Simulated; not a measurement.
**Single-point calculation of CuO₂**

CuO₂ (Pmmm, 3 atoms in the cell), computed with DFT PBE+D3(BJ), scalar-relativistic, plane waves, PAW, spin-polarised.

The structure derives from a Materials Project entry. Figures and captions count atoms from 1; the log counts them from 0 in places.

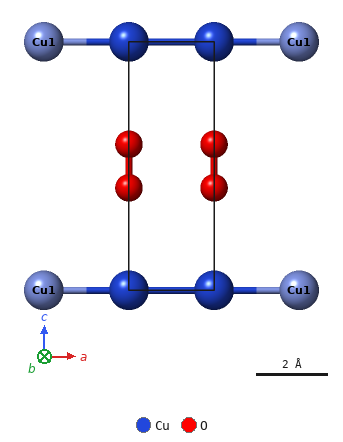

**Figure 1.** The structure as given in the input (ball-and-stick view of the cell of the calculation, along the b axis; neighbours outside the cell are drawn fainter; atoms are numbered from 1 in the order of the input). An atom can appear more than once, as a periodic image. Near neighbours in the periodic cell (some may lie outside the picture): Cu has 2 Cu at 2.42 Å; O has 1 O at 1.24 Å.

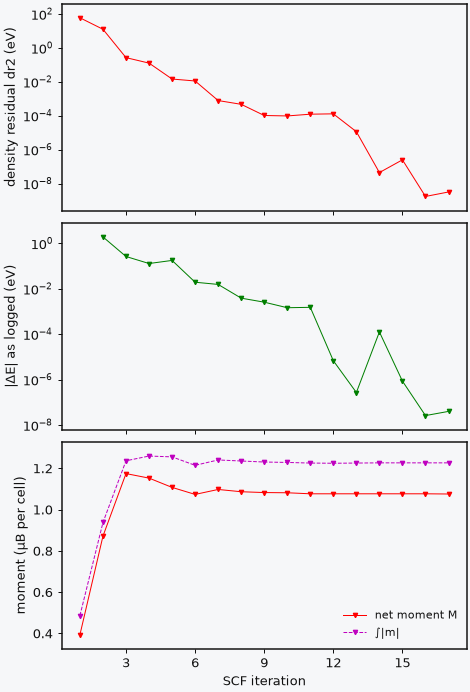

**Figure 2.** Convergence of the self-consistent field: density residual dr2, size of the energy change and magnetic moment against the SCF iteration. The residual comes down, with one marked jump up, by a factor of about 6, at step 15. The net moment goes from 0.4 to 1.1 μB per cell.

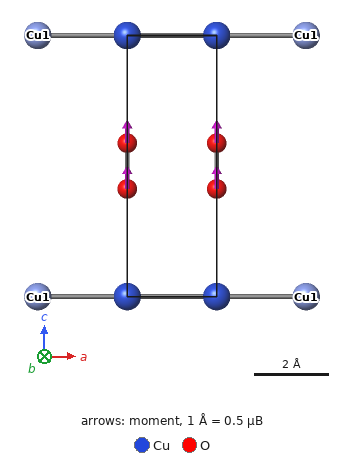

**Figure 3.** Magnetic moments of the sites as pink arrows (ball-and-stick view of the cell of the calculation, along the b axis; neighbours outside the cell are drawn fainter; atoms are numbered from 1 in the order of the input); small moments hardly show. The run is collinear, so the axis drawn is arbitrary. Site moments: O2, O3 (0.32 μB). They are counted near the atoms and needn't add up to the moment of the cell.

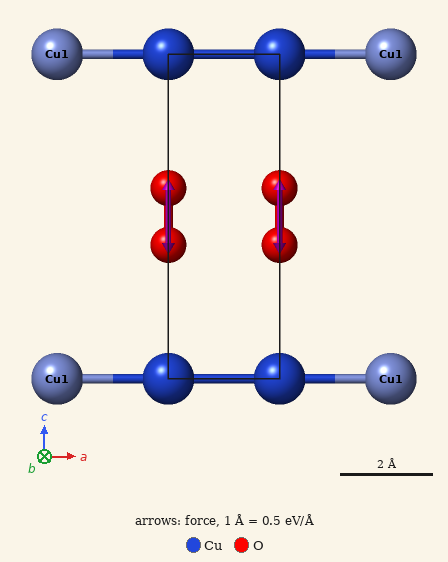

**Figure 4.** Forces on the atoms as pink arrows (ball-and-stick view of the cell of the calculation, along the b axis; neighbours outside the cell are drawn fainter; atoms are numbered from 1 in the order of the input). The largest act on O2, O3 (0.72 eV/Å). The geometry is not a stationary point of this energy.

The input and output of the run follow.

## Input
```yaml
crystal:
  lattice:
    - [2.421291, 0.0, 0.0]
    - [0.0, 6.445952, 0.0]
    - [0.0, 0.0, 7.067043]
  atoms:
    - { symbol: Cu, position: [0.0, 0.5, 0.0] }
    - { symbol: O, position: [0.0, 0.5, 0.412435], spin: 1.0 }
    - { symbol: O, position: [0.0, 0.5, 0.587565], spin: 1.0 }
basis:
  ecutwfc: 420
kpoints:
  mp_grid: { grid: [8, 4, 4] }
hamiltonian:
  xc: pbe
  dispersion: d3bj
scf:
  occupations: { method: gaussian, width: 0.1 }
  lower_state_search: "off"
output:
  forces: true
  stress: true
  eigenvalues: true
  populations: true
magnetization:
  spin_polarized: true
```

Launched with:
```bash
dft run input.yaml --threads 2 --pin off --max-ram 5120MiB --backend cpu --events-out ev --progress --plain --runs-dir out
```

## What the program printed
```
Engine: dft, x86_64-unknown-linux-gnu
Pseudopotentials: kind: paw
Pseudopotential: Cu, paw, valence charge 19, recommended cutoff 420 eV (normal), Cu.paw
Pseudopotential: O, paw, valence charge 6, recommended cutoff 420 eV (normal), O.paw
Functional definition: PBE
  parameter kappa = 0.804
  parameter beta = 0.06672455060314922
  exchange = pbe_x(kappa = kappa, mu = beta*pi^2/3)
  correlation = pbe_c(beta = beta)
Crystal: 3 atoms, lattice volume = 110.299 Å³
Basis set: ecut = 420 eV, 2127 PW (Γ), exchange–correlation on 36×90×96 points (8 copies of the dense FFT grid, shifted against one another)
Bands: 21, of which v1, the nominal top of the filled ones, is band 16 counted from 1 (15 counted from 0)
Symmetry: 8 space group operations
Space group: Pmmm (ITA 47), of the structure as read, at distance tolerance 4.8e-5 Å
Magnetic group: BNS 47.249 (UNI 347), of the structure as read, at distance tolerance 4.8e-5 Å
k-points: 45 of 128
Non-local potential: Cu, projectors of the file, l = 0: 3, l = 1: 2, l = 2: 3, l = 3: 1
Non-local potential: O, projectors of the file, l = 0: 2, l = 1: 2, l = 2: 1
PAW form: soft (Blöchl's): semilocal exchange-correlation on the pseudo side does not see the compensation charge
PAW one-centre angular grid: Cu, 590 points (default); XC on 64 Gauss nodes
PAW one-centre angular grid: O, 110 points (default); XC on 64 Gauss nodes
Initial density: superposition of atomic densities (neutral atoms: chi_scale 0, normalization atom)
Starting moments: Σ|m| = 2 μB on 2 of 3 sites
Initial wavefunctions: pseudopotential atomic-orbital guess
Functional: x = pbe(κ = 0.804, μ = 0.2195149727645171), c = pbe(β = 0.06672455060314922)
SCF iter   1: F=—  HF=-7754.906840 eV  |F-HF|=—  |Δ(HF+E_count)|=         —  Δρ=1.26e-1 (↑1.02e-1 ↓1.26e-1)  dr2=5.99e1  dr2_m=1.16e0  M=0.394 μB ∫|m|=0.487 μB  β_m=0.30  ethr=3.10e-3  ⟨swp⟩=5.2  Hψ=8504  notcnv=0
preconditioner: auto → LDOS  [metal: Δε(μ)=0.013 eV  Ē_g=9.159 eV  σ=0.100 eV  W_gap=0.07  n_scr=20 (ndim 8)  ℏωp=16.2 eV  f_vac=0.538  D(μ)=11.45/eV (n_scr^D=158)]
spin=Collinear: LDOS preconditioning applied to the charge; magnetization (m = ρ↑ − ρ↓) channel mixes plain (no charge-response kernel on spin).
SCF iter   2: F=—  HF=-7752.976569 eV  |F-HF|=—  |Δ(HF+E_count)|=    1.93e0  Δρ=5.30e-2 (↑4.48e-2 ↓5.30e-2)  dr2=1.26e1  dr2_m=2.29e-1  M=0.872 μB ∫|m|=0.938 μB  β_m=0.30  ethr=3.10e-3  ⟨swp⟩=2.5  Hψ=3815  notcnv=0  defer=45
SCF iter   3: F=—  HF=-7752.711847 eV  |F-HF|=—  |Δ(HF+E_count)|=   2.65e-1  Δρ=2.19e-2 (↑1.29e-2 ↓2.19e-2)  dr2=2.67e-1  dr2_m=2.28e-1  M=1.175 μB ∫|m|=1.237 μB  β_m=0.30  ethr=3.10e-3  ⟨swp⟩=2.0  Hψ=2865  notcnv=0  defer=51
SCF iter   4: F=—  HF=-7752.841721 eV  |F-HF|=—  |Δ(HF+E_count)|=   1.30e-1  Δρ=1.60e-2 (↑9.81e-3 ↓1.60e-2)  dr2=1.27e-1  dr2_m=1.32e-1  M=1.153 μB ∫|m|=1.260 μB  β_m=1.00  ethr=8.62e-4  ⟨swp⟩=2.0  Hψ=2626  notcnv=0  defer=63
SCF iter   5: F=—  HF=-7753.019782 eV  |F-HF|=—  |Δ(HF+E_count)|=   1.78e-1  Δρ=3.03e-3 (↑2.32e-3 ↓3.03e-3)  dr2=1.46e-2  dr2_m=2.44e-3  M=1.108 μB ∫|m|=1.256 μB  β_m=0.30  ethr=4.10e-4  ⟨swp⟩=2.0  Hψ=3394  notcnv=0  defer=63
SCF iter   6: F=—  HF=-7753.039297 eV  |F-HF|=—  |Δ(HF+E_count)|=   1.95e-2  Δρ=2.36e-3 (↑2.22e-3 ↓2.36e-3)  dr2=1.12e-2  dr2_m=2.87e-3  M=1.074 μB ∫|m|=1.215 μB  β_m=0.30  ethr=4.72e-5  ⟨swp⟩=2.1  Hψ=3767  notcnv=0  defer=81
SCF iter   7: F=—  HF=-7753.054906 eV  |F-HF|=—  |Δ(HF+E_count)|=   1.56e-2  Δρ=1.17e-3 (↑1.17e-3 ↓1.06e-3)  dr2=7.85e-4  dr2_m=1.13e-3  M=1.098 μB ∫|m|=1.241 μB  β_m=1.00  ethr=3.62e-5  ⟨swp⟩=2.1  Hψ=2872  notcnv=0  defer=81
SCF iter   8: F=—  HF=-7753.058786 eV  |F-HF|=—  |Δ(HF+E_count)|=   3.88e-3  Δρ=5.96e-4 (↑4.55e-4 ↓5.96e-4)  dr2=4.70e-4  dr2_m=1.28e-4  M=1.087 μB ∫|m|=1.236 μB  β_m=0.30  ethr=2.53e-6  ⟨swp⟩=2.0  Hψ=2911  notcnv=0  defer=81
SCF iter   9: F=—  HF=-7753.061366 eV  |F-HF|=—  |Δ(HF+E_count)|=   2.58e-3  Δρ=5.03e-4 (↑3.24e-4 ↓5.03e-4)  dr2=1.03e-4  dr2_m=1.57e-4  M=1.083 μB ∫|m|=1.231 μB  β_m=0.30  ethr=1.52e-6  ⟨swp⟩=2.0  Hψ=2775  notcnv=0  defer=81
Mixer restart at iter 9: flushing history
spin-set hold released at iteration 9 (site moments contracting): the magnetisation degrees of freedom join the quasi-Newton model from the next iteration; the mixer history was flushed
SCF iter  10: F=—  HF=-7753.062839 eV  |F-HF|=—  |Δ(HF+E_count)|=   1.47e-3  Δρ=4.47e-4 (↑2.52e-4 ↓4.47e-4)  dr2=9.69e-5  dr2_m=1.18e-4  M=1.082 μB ∫|m|=1.229 μB  β_m=0.65  ethr=3.31e-7  ⟨swp⟩=2.1  Hψ=2433  notcnv=0  defer=81
SCF iter  11: F=—  HF=-7753.064370 eV  |F-HF|=—  |Δ(HF+E_count)|=   1.53e-3  Δρ=2.86e-4 (↑1.72e-4 ↓2.86e-4)  dr2=1.23e-4  dr2_m=9.70e-6  M=1.077 μB ∫|m|=1.226 μB  β_m=0.60  ethr=3.13e-7  ⟨swp⟩=2.0  Hψ=3173  notcnv=0  defer=81
SCF iter  12: F=—  HF=-7753.064363 eV  |F-HF|=—  |Δ(HF+E_count)|=   6.81e-6  Δρ=2.14e-4 (↑2.14e-4 ↓1.91e-4)  dr2=1.29e-4  dr2_m=1.98e-6  M=1.077 μB ∫|m|=1.225 μB  β_m=0.51  ethr=3.13e-7  ⟨swp⟩=2.0  Hψ=2945  notcnv=0  defer=81
SCF iter  13: F=—  HF=-7753.064363 eV  |F-HF|=—  |Δ(HF+E_count)|=   2.71e-7  Δρ=7.93e-5 (↑7.93e-5 ↓5.28e-5)  dr2=1.14e-5  dr2_m=3.04e-7  M=1.077 μB ∫|m|=1.226 μB  β_m=0.45  ethr=3.13e-7  ⟨swp⟩=1.0  Hψ=1811  notcnv=0  defer=81
SCF iter  14: F=—  HF=-7753.064237 eV  |F-HF|=—  |Δ(HF+E_count)|=   1.26e-4  Δρ=1.57e-5 (↑1.57e-5 ↓1.50e-5)  dr2=4.42e-8  dr2_m=2.09e-7  M=1.077 μB ∫|m|=1.227 μB  β_m=0.73  ethr=3.68e-8  ⟨swp⟩=2.0  Hψ=2320  notcnv=0  defer=81
SCF iter  15: F=—  HF=-7753.064238 eV  |F-HF|=—  |Δ(HF+E_count)|=   8.60e-7  Δρ=1.12e-5 (↑3.97e-6 ↓1.12e-5)  dr2=2.49e-7  dr2_m=2.04e-8  M=1.077 μB ∫|m|=1.227 μB  β_m=0.66  ethr=1.43e-10  ⟨swp⟩=8.4  Hψ=8119  notcnv=0
iter 16 did not close the SCF: its close was put off for a magnetic moment that had not settled (scf_convergence_deferred on its scf_iter line)
SCF iter  16: F=-7753.064238 eV  HF=-7753.064238 eV  |F-HF|=3.41e-8  |Δ(HF+E_count)|=   2.61e-8  Δρ=2.52e-6 (↑2.52e-6 ↓2.41e-6)  dr2=1.72e-9  dr2_m=4.98e-9  M=1.077 μB ∫|m|=1.227 μB  β_m=0.83  ethr=1.43e-10  ⟨swp⟩=3.0  Hψ=6693  notcnv=0
SCF iter  17: F=-7753.064238 eV  HF=-7753.064238 eV  |F-HF|=1.89e-9  |Δ(HF+E_count)|=   3.99e-8  Δρ=1.29e-6 (↑1.29e-6 ↓1.11e-6)  dr2=3.16e-9  dr2_m=3.91e-10  M=1.076 μB ∫|m|=1.227 μB  ethr=5.55e-12  ⟨swp⟩=1.8  Hψ=6246  notcnv=0
SCF 1 converged in 17 iterations: F = -7753.064238 eV  dr2 = 3.16e-9
  greatest PAW one-centre occupation: 1.000 electrons in one spin orbital (limit 2), on the Cu atom at site 0 (counted from 0), in its partial waves of l = 0
SCF converged after 17 iterations
Magnetization: 1.0765 μB (16.0382 up, 14.9618 down)
Absolute magnetization: 1.2407 μB (∫|ρ↑−ρ↓|, with the PAW one-centre terms)
Spin contamination: 0.0679 ħ² per cell (⟨S²⟩ above its minimum at these occupations)
Per-site moments (μB) at R_I (Å): [(-0.009806415614135294, 0.9987825375), (0.3227418629252321, 0.5105311367433751), (0.3227418629252322, 0.5105311367433751)]
Free energy (F): -7753.064238 eV
Harris-Foulkes:  -7753.064238 eV  (|F-HF|=1.89e-9)
Internal energy: -7753.055744 eV  (E = F + TS)
E sigma→0 (E₀):  -7753.059991 eV
Entropy (-TS):   -0.008494 eV (-2.831 meV/atom)
Fermi energy:    -1.236322 eV
--- Per-component energies (eV) ---
  E_band       = -802.093849
  E_kinetic    = 641.495143
  E_local      = -9625.341245  (includes V_loc(G=0)·N_el)
  E_nonlocal   = 500.612834
  E_hartree    = 4259.160482
  E_xc         = -229.193643
  E_vxc        = -292.902448  (∫ρ·V_xc dr)
  E_paw        = -1989.541680  (= ΣΔE_a)
  E_vpaw       = -544.290190  (= ΣTr[D̂ρ^β])
  E_aug_tail   = 0.004912  (compensation charges beyond the density's cutoff)
  E_ewald      = -1310.081675
  E_disp       = -0.170871  (pairwise vdW)
  E_smearing   = -0.008494  (= −TS)
  E_closure    = 0.000000  (closes the sum)
  Σ components = -7753.064238   (vs F -7753.064238, Δ=0.00e0)
--- Forces (eV/Å), atoms counted from 1 ---
  atom   1  Cu     0.00000000     0.00000000     0.00000000
  atom   2  O      0.00000000     0.00000000     0.72131860
  atom   3  O      0.00000000     0.00000000    -0.72131860
  max |Σ_I F_I| component: 3.16e-30 eV/Å
--- Stress (GPa, compression-positive) ---
       -0.980629       0.000000       0.000000
        0.000000      -0.121148       0.000000
        0.000000       0.000000      -1.309668
  P = ⅓ Tr σ = -0.8038 GPa (-8.038 kbar)
--- Band table (eV; the first three rows and the last of 90) ---
  k-point 0 ↑: bands = ["-111.7675", "-69.2429", "-69.1274", "-69.1141", "-28.0493", "-16.5812", "-9.4788", "-9.1753", "-6.3749", "-4.0520", "-2.9012", "-2.0492", "-1.9679", "-1.8033", "-1.4000", "-1.3902", "-0.3897", "2.2765", "2.3046", "3.5587", "6.0937"]
  k-point 1 ↑: bands = ["-111.7675", "-69.2429", "-69.1274", "-69.1141", "-28.0493", "-16.5829", "-9.4594", "-9.1755", "-6.3751", "-4.0843", "-2.8875", "-2.0560", "-1.9943", "-1.9098", "-1.3985", "-1.3902", "-0.3916", "2.3629", "2.5411", "3.8888", "5.3463"]
  k-point 2 ↑: bands = ["-111.7675", "-69.2429", "-69.1274", "-69.1141", "-28.0493", "-16.5845", "-9.4396", "-9.1753", "-6.3750", "-4.1180", "-2.8720", "-2.0795", "-2.0211", "-1.9862", "-1.3971", "-1.3902", "-0.3932", "2.4236", "2.7695", "4.6207", "4.7200"]
  k-point 44 ↓: bands = ["-111.7475", "-69.3717", "-69.0978", "-69.0770", "-26.6950", "-14.6132", "-9.4803", "-8.1006", "-6.8171", "-2.7176", "-2.6860", "-2.6822", "-1.7349", "-1.7203", "-1.4672", "-0.2647", "2.6472", "4.7091", "7.6422", "8.9157", "9.0101"]
--- Löwdin populations: 3 sites ---
  site symbol       q [e]    m [muB]
     0     Cu     18.8720    -0.0576
     1      O      6.0000     0.5656
     2      O      6.0000     0.5656
  spilling = 0.004129 (of n_electrons = 31.000000)
```

## File populations.tsv
```
# site	symbol	l	j	q_up	q_dn
# orbitals = lowdin
# n_electrons = 31.000000
# spilling = 0.004129
0	Cu	0_3S	-	0.999285	0.999289
0	Cu	0_4S	-	0.462178	0.521396
0	Cu	1_3P	-	2.999533	2.999578
0	Cu	2_3D	-	4.946199	4.944495
1	O	0_2S	-	0.908341	0.902787
1	O	1_2P	-	2.374470	1.814433
2	O	0_2S	-	0.908341	0.902787
2	O	1_2P	-	2.374470	1.814433
```

## Summary

| quantity | value |
| --- | --- |
| outcome | converged |
| space group (tolerance 0.01 Å) | Pmmm (47) |
| electrons treated | 31 |
| free energy | −7753.0642 eV |
| Fermi energy | −1.236 eV |
| gap on the k-point mesh | none (metallic) |
| net moment of the cell | 1.08 μB |
| integrated absolute moment | 1.24 μB |
| pressure | −0.80 GPa |
| largest force (length of the vector) | 0.721 eV/Å |
| hardware | 2 threads of Intel Xeon @ 2.50GHz (Skylake/Cascade Lake), 192 GiB of memory available, shared host |
| wall time | 13 s (CPU time 25 s) |
| peak memory | 0.52 GiB |
